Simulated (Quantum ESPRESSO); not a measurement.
# Magnetic state of RbFeF3 from several starts, part 2 of 3

Aim: find out which collinear order of RbFeF3 costs least.

Quantum ESPRESSO 7.5; PBE with U = 4.5 eV on Fe d (ortho-atomic projectors); plane waves with GBRV 1.5 PBE potentials, no spin-orbit coupling.

So far, absolute magnetization (μB): step 2 (run 1, typed as ferro +) 4.03.

## 3. Run 2 (antiferro q=(1/2,1/2,1/2) +−)

The cell is doubled to 10 atoms to hold this order. The wavevector q is in fractions of the reciprocal vectors of the crystal's primitive cell, as the cells of these inputs are built from it; moments change sign between cells as cos(2π q·R).

The input, pw.in:

```
&CONTROL
  calculation = 'scf'
  prefix = 'pwscf'
  outdir = './tmp'
  pseudo_dir = './pseudo'
  disk_io = 'nowf'
/
&SYSTEM
  ibrav = 0
  celldm(1) = 8
  nat = 10
  ntyp = 4
  ecutwfc = 40
  ecutrho = 280
  nbnd = 60
  occupations = 'smearing'
  smearing = 'fd'
  degauss = 0.00367493
  nspin = 2
  starting_magnetization(1) = 0
  starting_magnetization(2) = 0.25
  starting_magnetization(3) = -0.25
  starting_magnetization(4) = 0
/
&ELECTRONS
  conv_thr = 2d-08
  electron_maxstep = 150
  mixing_beta = 0.3
/
ATOMIC_SPECIES
Rb     85.4678 rb_pbe_v1.uspp.F.UPF
Fe1    55.8450 fe_pbe_v1.5.uspp.F.UPF
Fe2    55.8450 fe_pbe_v1.5.uspp.F.UPF
F      18.9984 f_pbe_v1.4.uspp.F.UPF
CELL_PARAMETERS alat
   1.9939894013943    0.0000000000000    0.0000000000000
   0.9969947006972    0.9969947006972    0.0000000000000
   0.9969947006972    0.0000000000000    0.9969947006972
ATOMIC_POSITIONS crystal
Rb      0.0000000000    0.0000000000    0.0000000000
Rb      0.5000000000    0.0000000000    0.0000000000
Fe1     0.7500000000    0.5000000000    0.5000000000
Fe2     0.2500000000    0.5000000000    0.5000000000
F       0.5000000000    0.5000000000    0.5000000000
F       0.0000000000    0.5000000000    0.5000000000
F       0.0000000000    0.0000000000    0.5000000000
F       0.5000000000    0.0000000000    0.5000000000
F       0.0000000000    0.5000000000    0.0000000000
F       0.5000000000    0.5000000000    0.0000000000
K_POINTS automatic
3 6 6 0 0 0
HUBBARD {ortho-atomic}
U Fe1-3d 4.5000
U Fe2-3d 4.5000
```

The run is started by

```bash
$ OMP_NUM_THREADS=1 mpirun -n 4 pw.x -nk 4 -in pw.in > pw.out
```

What it wrote:

```text
[banner, memory and clock lines left out]
Program PWSCF v.7.5 starts

     Message from routine setup:
     using ibrav=0 with symmetry is DISCOURAGED, use correct ibrav instead

     bravais-lattice index     =            0
     lattice parameter (alat)  =       8.0000  a.u.
     unit-cell volume          =    1014.7954 (a.u.)^3
     number of atoms/cell      =           10
     number of atomic types    =            4
     number of electrons       =        92.00
     number of Kohn-Sham states=           60
     kinetic-energy cutoff     =      40.0000  Ry
     charge density cutoff     =     280.0000  Ry
     scf convergence threshold =      2.0E-08
     mixing beta               =       0.3000
     number of iterations used =            8  plain     mixing
     Exchange-correlation=  SLA  PW   PBX  PBC
                           (   1   4   3   4   0   0   0)
     Hubbard projectors: ortho-atomic
     Hubbard parameters of DFT+U (Dudarev formulation) in eV:
     U(Fe1-3d) =  4.5000
     U(Fe2-3d) =  4.5000

     Internal variables: lda_plus_u =T, lda_plus_u_kind = 0

     Internal variables: orbital_resolved =F, hub_pot_fix =F, apply_U = F

     celldm(1)=   8.000000  celldm(2)=   0.000000  celldm(3)=   0.000000
     celldm(4)=   0.000000  celldm(5)=   0.000000  celldm(6)=   0.000000

     crystal axes: (cart. coord. in units of alat)
               a(1) = (   1.993989   0.000000   0.000000 )
               a(2) = (   0.996995   0.996995   0.000000 )
               a(3) = (   0.996995   0.000000   0.996995 )

     reciprocal axes: (cart. coord. in units 2 pi/alat)
               b(1) = (  0.501507 -0.501507 -0.501507 )
               b(2) = (  0.000000  1.003014  0.000000 )
               b(3) = (  0.000000  0.000000  1.003014 )

     PseudoPot. # 1 for Rb read from file:
     rb_pbe_v1.uspp.F.UPF
     Pseudo is Ultrasoft + core correction, Zval =  9.0

     PseudoPot. # 2 for Fe read from file:
     fe_pbe_v1.5.uspp.F.UPF
     Pseudo is Ultrasoft + core correction, Zval = 16.0

     PseudoPot. # 3 for Fe read from file:
     fe_pbe_v1.5.uspp.F.UPF
     Pseudo is Ultrasoft + core correction, Zval = 16.0

     PseudoPot. # 4 for F  read from file:
     f_pbe_v1.4.uspp.F.UPF
     Pseudo is Ultrasoft, Zval =  7.0

     atomic species   valence    mass     pseudopotential
     Rb                9.00    85.46780     Rb( 1.00)
     Fe1              16.00    55.84500     Fe( 1.00)
     Fe2              16.00    55.84500     Fe( 1.00)
     F                 7.00    18.99840     F ( 1.00)

     Starting magnetic structure
     atomic species   magnetization
     Rb              0.000
     Fe1             0.250
     Fe2            -0.250
     F               0.000

     48 Sym. Ops., with inversion, found (24 have fractional translation)

   Cartesian axes

     site n.     atom                  positions (alat units)
         1        Rb     tau(   1) = (   0.0000000   0.0000000   0.0000000  )
         2        Rb     tau(   2) = (   0.9969947   0.0000000   0.0000000  )
         3        Fe1    tau(   3) = (   2.4924868   0.4984974   0.4984974  )
         4        Fe2    tau(   4) = (   1.4954921   0.4984974   0.4984974  )
         5        F      tau(   5) = (   1.9939894   0.4984974   0.4984974  )
         6        F      tau(   6) = (   0.9969947   0.4984974   0.4984974  )
         7        F      tau(   7) = (   0.4984974   0.0000000   0.4984974  )
         8        F      tau(   8) = (   1.4954921   0.0000000   0.4984974  )
         9        F      tau(   9) = (   0.4984974   0.4984974   0.0000000  )
        10        F      tau(  10) = (   1.4954921   0.4984974   0.0000000  )

     number of k points=    10  Fermi-Dirac smearing, width (Ry)=  0.0037
                       cart. coord. in units 2pi/alat
        k(    1) = (   0.0000000   0.0000000   0.0000000), wk =   0.0092593
        k(    2) = (   0.0000000   0.0000000   0.1671691), wk =   0.0555556
        k(    3) = (   0.0000000   0.0000000   0.3343381), wk =   0.0555556
        k(    4) = (   0.0000000   0.0000000  -0.5015072), wk =   0.0277778
        k(    5) = (   0.0000000   0.1671691   0.1671691), wk =   0.1111111
        [... 5 further k-points ...]

     Dense  grid:    80251 G-vectors     FFT dimensions: (  90,  64,  64)

     Smooth grid:    34621 G-vectors     FFT dimensions: (  72,  45,  45)

     Check: negative core charge=   -0.000019
     Generating pointlists ...
     new r_m :   0.2908 (alat units)  2.3264 (a.u.) for type    1
     new r_m :   0.2056 (alat units)  1.6450 (a.u.) for type    2
     new r_m :   0.2056 (alat units)  1.6450 (a.u.) for type    3
     new r_m :   0.2056 (alat units)  1.6450 (a.u.) for type    4

     Initial potential from superposition of free atoms

     starting charge      88.9890, renormalised to      92.0000

     negative rho (up, down):  7.390E-02 7.390E-02

     STARTING HUBBARD OCCUPATIONS:

     =================== HUBBARD OCCUPATIONS ===================
     ------------------------ ATOM    3 ------------------------
     Tr[ns(  3)] (up, down, total) =   5.00000  0.00000  5.00000
     Atomic magnetic moment for atom   3 =   5.00000
     [... lines left out ...]
     ------------------------ ATOM    4 ------------------------
     Tr[ns(  4)] (up, down, total) =   0.00000  5.00000  5.00000
     Atomic magnetic moment for atom   4 =  -5.00000
     [... lines left out ...]
     Number of occupied Hubbard levels =   10.0000

     Atomic wfc used for Hubbard projectors are orthogonalized

     Starting wfcs are   70 randomized atomic wfcs

     Self-consistent Calculation

     iteration #  1     ecut=    40.00 Ry     beta= 0.30
     Davidson diagonalization with overlap
     ethr =  1.00E-02,  avg # of iterations =  2.1

     =================== HUBBARD OCCUPATIONS ===================
     ------------------------ ATOM    3 ------------------------
     Tr[ns(  3)] (up, down, total) =   4.95828  0.93364  5.89192
     Atomic magnetic moment for atom   3 =   4.02464
     [... lines left out ...]
     ------------------------ ATOM    4 ------------------------
     Tr[ns(  4)] (up, down, total) =   0.93481  4.95825  5.89307
     Atomic magnetic moment for atom   4 =  -4.02344
     [... lines left out ...]
     Number of occupied Hubbard levels =   11.7850

     Threshold (ethr) on eigenvalues was too large:
     Diagonalizing with lowered threshold

     Davidson diagonalization with overlap
     ethr =  3.42E-04,  avg # of iterations =  2.4

     negative rho (up, down):  7.256E-02 7.256E-02

     total energy              =    -899.06340018 Ry
     estimated scf accuracy    <       0.33849093 Ry

     total magnetization       =     0.00 Bohr mag/cell
     absolute magnetization    =     8.17 Bohr mag/cell

     iteration #  2     ecut=    40.00 Ry     beta= 0.30
     Davidson diagonalization with overlap
     ethr =  3.68E-04,  avg # of iterations =  3.2

     negative rho (up, down):  7.216E-02 7.216E-02

     total energy              =    -899.13891593 Ry
     estimated scf accuracy    <       0.10597862 Ry

     total magnetization       =     0.01 Bohr mag/cell
     absolute magnetization    =     7.66 Bohr mag/cell

     [... further iterations left out ...]

     iteration # 15     ecut=    40.00 Ry     beta= 0.30
     Davidson diagonalization with overlap
     ethr =  1.12E-07,  avg # of iterations =  1.1

     negative rho (up, down):  7.208E-02 7.208E-02

     total energy              =    -899.14988376 Ry
     estimated scf accuracy    <       0.00001181 Ry

     total magnetization       =     0.01 Bohr mag/cell
     absolute magnetization    =     7.74 Bohr mag/cell

     iteration # 16     ecut=    40.00 Ry     beta= 0.30
     Davidson diagonalization with overlap
     ethr =  1.28E-08,  avg # of iterations =  1.0

     negative rho (up, down):  7.208E-02 7.208E-02

     Magnetic moment per site  (integrated on atomic sphere of radius R)
     atom   1 (R=0.291)  charge=  7.3417  magn=  0.0000
     atom   2 (R=0.291)  charge=  7.3417  magn=  0.0000
     atom   3 (R=0.206)  charge= 13.4128  magn=  3.5106
     atom   4 (R=0.206)  charge= 13.4128  magn= -3.5105
     atom   5 (R=0.206)  charge=  6.7023  magn= -0.0000
     atom   6 (R=0.206)  charge=  6.7023  magn= -0.0000
     atom   7 (R=0.206)  charge=  6.7024  magn= -0.0000
     atom   8 (R=0.206)  charge=  6.7024  magn= -0.0000
     atom   9 (R=0.206)  charge=  6.7024  magn= -0.0000
     atom  10 (R=0.206)  charge=  6.7024  magn= -0.0000

     End of self-consistent calculation

     =================== HUBBARD OCCUPATIONS ===================
     ------------------------ ATOM    3 ------------------------
     Tr[ns(  3)] (up, down, total) =   4.96623  1.15987  6.12610
     Atomic magnetic moment for atom   3 =   3.80635
     [... lines left out ...]
     ------------------------ ATOM    4 ------------------------
     Tr[ns(  4)] (up, down, total) =   1.15991  4.96623  6.12614
     Atomic magnetic moment for atom   4 =  -3.80632
     [... lines left out ...]
     Number of occupied Hubbard levels =   12.2522

     [... lines left out ...]
     the Fermi energy is     8.6326 ev

!    total energy              =    -899.14988386 Ry
     estimated scf accuracy    <          9.5E-10 Ry
     smearing contrib. (-TS)   =      -0.01388365 Ry
     internal energy E=F+TS    =    -899.13600020 Ry

     The total energy is F=E-TS. E is the sum of the following terms:
     one-electron contribution =    -570.79480171 Ry
     hartree contribution      =     329.28103309 Ry
     xc contribution           =    -141.31214137 Ry
     ewald contribution        =    -516.58512230 Ry
     Hubbard energy            =       0.27503208 Ry

     total magnetization       =     0.00 Bohr mag/cell
     absolute magnetization    =     7.74 Bohr mag/cell

     convergence has been achieved in  16 iterations
```

Run time: 47 s. Hardware: 4 MPI ranks of Intel Xeon Platinum 8559C (Emerald Rapids), shared host; peak memory 0.92 GiB; 3.1 min of CPU time.

Spin moment in the atom's sphere by atom:

| atom | spin moment in the atom's sphere (μB) |
| --- | --- |
| Rb1 | 0.00 |
| Rb2 | 0.00 |
| Fe3 | 3.51 |
| Fe4 | -3.51 |
| F5 | 0.00 |
| F6 | 0.00 |
| F7 | 0.00 |
| F8 | 0.00 |
| F9 | 0.00 |
| F10 | 0.00 |

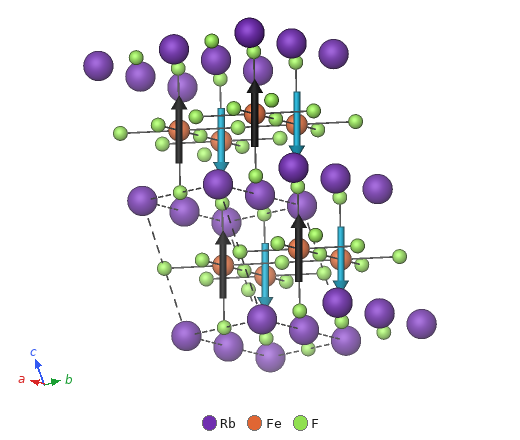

Spin moment in the atom's sphere as arrows, the longest 3.51 μB. Up and down stand for the sign. Arrows give size and sign along the axis of quantisation, drawn up and down the page. The two directions have two colours. 1×2×2 cells are drawn. Some periodic images of atoms are drawn too.

Numbers from this step:

```yaml
smearing_term_ts: 0.1889 eV
magnetization: 0 μB
absolute_magnetization: 7.738 μB
final_state: antiferromagnetic
```

## 4. Start 3: antiferro q=(0,0,1/2) +−

The cell is doubled to 10 atoms to hold this order.

The input, pw.in:

```
&CONTROL
  calculation = 'scf'
  prefix = 'pwscf'
  outdir = './tmp'
  pseudo_dir = './pseudo'
  disk_io = 'nowf'
/
&SYSTEM
  ibrav = 0
  celldm(1) = 8
  nat = 10
  ntyp = 4
  ecutwfc = 40
  ecutrho = 280
  nbnd = 60
  occupations = 'smearing'
  smearing = 'fd'
  degauss = 0.00367493
  nspin = 2
  starting_magnetization(1) = 0
  starting_magnetization(2) = 0.25
  starting_magnetization(3) = -0.25
  starting_magnetization(4) = 0
/
&ELECTRONS
  conv_thr = 2d-08
  electron_maxstep = 150
  mixing_beta = 0.3
/
ATOMIC_SPECIES
Rb     85.4678 rb_pbe_v1.uspp.F.UPF
Fe1    55.8450 fe_pbe_v1.5.uspp.F.UPF
Fe2    55.8450 fe_pbe_v1.5.uspp.F.UPF
F      18.9984 f_pbe_v1.4.uspp.F.UPF
CELL_PARAMETERS alat
   0.9969947006972    0.0000000000000    0.0000000000000
   0.0000000000000    0.9969947006972    0.0000000000000
   0.0000000000000    0.0000000000000    1.9939894013943
ATOMIC_POSITIONS crystal
Rb      0.0000000000    0.0000000000    0.0000000000
Rb      0.0000000000    0.0000000000    0.5000000000
Fe1     0.5000000000    0.5000000000    0.2500000000
Fe2     0.5000000000    0.5000000000    0.7500000000
F       0.0000000000    0.5000000000    0.2500000000
F       0.0000000000    0.5000000000    0.7500000000
F       0.5000000000    0.0000000000    0.2500000000
F       0.5000000000    0.0000000000    0.7500000000
F       0.5000000000    0.5000000000    0.0000000000
F       0.5000000000    0.5000000000    0.5000000000
K_POINTS automatic
6 6 3 0 0 0
HUBBARD {ortho-atomic}
U Fe1-3d 4.5000
U Fe2-3d 4.5000
```

What it wrote:

```text
     [... lines left out ...]
Program PWSCF v.7.5 starts
     [... lines left out ...]
     number of atoms/cell      =           10
     [... lines left out ...]
     number of electrons       =        92.00
     number of Kohn-Sham states=           60
     kinetic-energy cutoff     =      40.0000  Ry
     charge density cutoff     =     280.0000  Ry
     scf convergence threshold =      2.0E-08
     [... lines left out ...]
     16 Sym. Ops., with inversion, found ( 8 have fractional translation)
     [... lines left out ...]
     number of k points=    20  Fermi-Dirac smearing, width (Ry)=  0.0037
     [... lines left out ...]
     iteration # 19     ecut=    40.00 Ry     beta= 0.30
     [... lines left out ...]
     Magnetic moment per site  (integrated on atomic sphere of radius R)
     atom   1 (R=0.291)  charge=  7.3419  magn=  0.0000
     atom   2 (R=0.291)  charge=  7.3419  magn=  0.0000
     atom   3 (R=0.206)  charge= 13.4084  magn=  3.5280
     atom   4 (R=0.206)  charge= 13.4086  magn= -3.5278
     atom   5 (R=0.206)  charge=  6.7001  magn=  0.0628
     atom   6 (R=0.206)  charge=  6.7001  magn= -0.0628
     atom   7 (R=0.206)  charge=  6.7001  magn=  0.0628
     atom   8 (R=0.206)  charge=  6.7001  magn= -0.0628
     atom   9 (R=0.206)  charge=  6.7031  magn=  0.0000
     atom  10 (R=0.206)  charge=  6.7031  magn=  0.0000
     [... lines left out ...]
     Tr[ns(  3)] (up, down, total) =   4.96854  1.15736  6.12590
     [... lines left out ...]
     Tr[ns(  4)] (up, down, total) =   1.15751  4.96854  6.12605
     [... lines left out ...]
     the Fermi energy is     8.5541 ev
!    total energy              =    -899.15955627 Ry
     estimated scf accuracy    <       0.00000001 Ry
     smearing contrib. (-TS)   =      -0.00722906 Ry
     [... lines left out ...]
     total magnetization       =     0.00 Bohr mag/cell
     absolute magnetization    =     7.95 Bohr mag/cell
     convergence has been achieved in  19 iterations
```

Run time: 68 s. Hardware: 4 MPI ranks; peak memory 0.89 GiB; 4.5 min of CPU time.

Spin moment in the atom's sphere by atom:

| atom | spin moment in the atom's sphere (μB) |
| --- | --- |
| Rb1 | 0.00 |
| Rb2 | 0.00 |
| Fe3 | 3.53 |
| Fe4 | -3.53 |
| F5 | 0.06 |
| F6 | -0.06 |
| F7 | 0.06 |
| F8 | -0.06 |
| F9 | 0.00 |
| F10 | 0.00 |

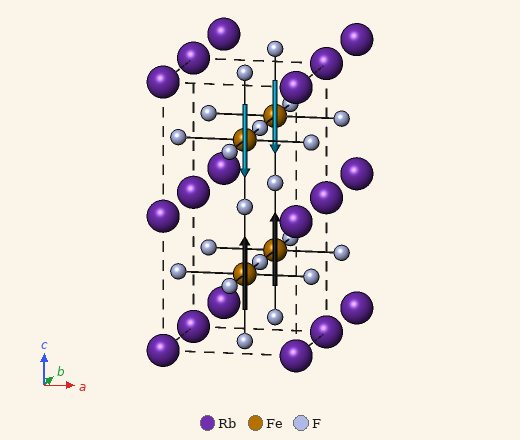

Spin moment in the atom's sphere as arrows, the longest 3.53 μB. Up and down stand for the sign. Arrows give size and sign along the axis of quantisation, drawn up and down the page. The two directions have two colours. 1×2×1 cells are drawn. Some periodic images of atoms are drawn too.

This step gave:

| Property | Result |
| --- | --- |
| smearing term TS | 0.09836 eV |
| magnetization | 0 μB |
| absolute magnetization | 7.955 μB |
| final state | antiferromagnetic |

## 5. Run 4 (antiferro q=(0,1/2,1/2) +−)

The cell is doubled to 10 atoms to hold this order.

The input, pw.in:

```
&CONTROL
  calculation = 'scf'
  prefix = 'pwscf'
  outdir = './tmp'
  pseudo_dir = './pseudo'
  disk_io = 'nowf'
/
&SYSTEM
  ibrav = 0
  celldm(1) = 8
  nat = 10
  ntyp = 4
  ecutwfc = 40
  ecutrho = 280
  nbnd = 60
  occupations = 'smearing'
  smearing = 'fd'
  degauss = 0.00367493
  nspin = 2
  starting_magnetization(1) = 0
  starting_magnetization(2) = 0.25
  starting_magnetization(3) = -0.25
  starting_magnetization(4) = 0
/
&ELECTRONS
  conv_thr = 2d-08
  electron_maxstep = 150
  mixing_beta = 0.3
/
ATOMIC_SPECIES
Rb     85.4678 rb_pbe_v1.uspp.F.UPF
Fe1    55.8450 fe_pbe_v1.5.uspp.F.UPF
Fe2    55.8450 fe_pbe_v1.5.uspp.F.UPF
F      18.9984 f_pbe_v1.4.uspp.F.UPF
CELL_PARAMETERS alat
   0.9969947006972    0.0000000000000    0.0000000000000
   0.0000000000000    1.9939894013943    0.0000000000000
   0.0000000000000    0.9969947006972    0.9969947006972
ATOMIC_POSITIONS crystal
Rb      0.0000000000    0.0000000000    0.0000000000
Rb      0.0000000000    0.5000000000    0.0000000000
Fe1     0.5000000000    0.0000000000    0.5000000000
Fe2     0.5000000000    0.5000000000    0.5000000000
F       0.0000000000    0.0000000000    0.5000000000
F       0.0000000000    0.5000000000    0.5000000000
F       0.5000000000    0.7500000000    0.5000000000
F       0.5000000000    0.2500000000    0.5000000000
F       0.5000000000    0.2500000000    0.0000000000
F       0.5000000000    0.7500000000    0.0000000000
K_POINTS automatic
6 3 6 0 0 0
HUBBARD {ortho-atomic}
U Fe1-3d 4.5000
U Fe2-3d 4.5000
```

What it wrote:

```text
     [... lines left out ...]
Program PWSCF v.7.5 starts
     [... lines left out ...]
     number of atoms/cell      =           10
     [... lines left out ...]
     number of electrons       =        92.00
     number of Kohn-Sham states=           60
     kinetic-energy cutoff     =      40.0000  Ry
     charge density cutoff     =     280.0000  Ry
     scf convergence threshold =      2.0E-08
     [... lines left out ...]
     16 Sym. Ops., with inversion, found ( 8 have fractional translation)
     [... lines left out ...]
     number of k points=    24  Fermi-Dirac smearing, width (Ry)=  0.0037
     [... lines left out ...]
     iteration # 14     ecut=    40.00 Ry     beta= 0.30
     [... lines left out ...]
     Magnetic moment per site  (integrated on atomic sphere of radius R)
     atom   1 (R=0.291)  charge=  7.3416  magn= -0.0000
     atom   2 (R=0.291)  charge=  7.3416  magn= -0.0000
     atom   3 (R=0.206)  charge= 13.4128  magn=  3.5139
     atom   4 (R=0.206)  charge= 13.4127  magn= -3.5140
     atom   5 (R=0.206)  charge=  6.6967  magn=  0.0651
     atom   6 (R=0.206)  charge=  6.6967  magn= -0.0651
     atom   7 (R=0.206)  charge=  6.7044  magn=  0.0000
     atom   8 (R=0.206)  charge=  6.7044  magn=  0.0000
     atom   9 (R=0.206)  charge=  6.7044  magn=  0.0000
     atom  10 (R=0.206)  charge=  6.7044  magn=  0.0000
     [... lines left out ...]
     Tr[ns(  3)] (up, down, total) =   4.96689  1.16171  6.12860
     [... lines left out ...]
     Tr[ns(  4)] (up, down, total) =   1.16158  4.96689  6.12847
     [... lines left out ...]
     the Fermi energy is     7.9202 ev
!    total energy              =    -899.20958072 Ry
     estimated scf accuracy    <          9.1E-09 Ry
     smearing contrib. (-TS)   =      -0.00468775 Ry
     [... lines left out ...]
     total magnetization       =    -0.00 Bohr mag/cell
     absolute magnetization    =     7.85 Bohr mag/cell
     convergence has been achieved in  14 iterations
```

The job ended after 85 s (4 MPI ranks; peak memory 0.92 GiB).

This step gave:

| Item | Value |
| --- | --- |
| smearing term TS | 0.06378 eV |
| magnetization | 0 μB |
| absolute magnetization | 7.848 μB |
| final state | antiferromagnetic |
| largest moment | 3.514 μB |

(Part 2 of 3 ends here.)

[Logs and program files are shortened in this print: banners, set-up blocks, solver, clock and traceback lines can be left out without a mark of their own.]

[Logs are printed without paths, hosts, clocks, repeated set-up lines and the standing remarks that a program may print on its own settings, such as how far it seeks lower states.]

[Hosts, paths, dates, database ids (printed as entryN), source tags and the programs' standing remarks are cut or masked in the printed files.]

[Where a cell is said to come from a database of computed structures, the database is the Materials Project.]
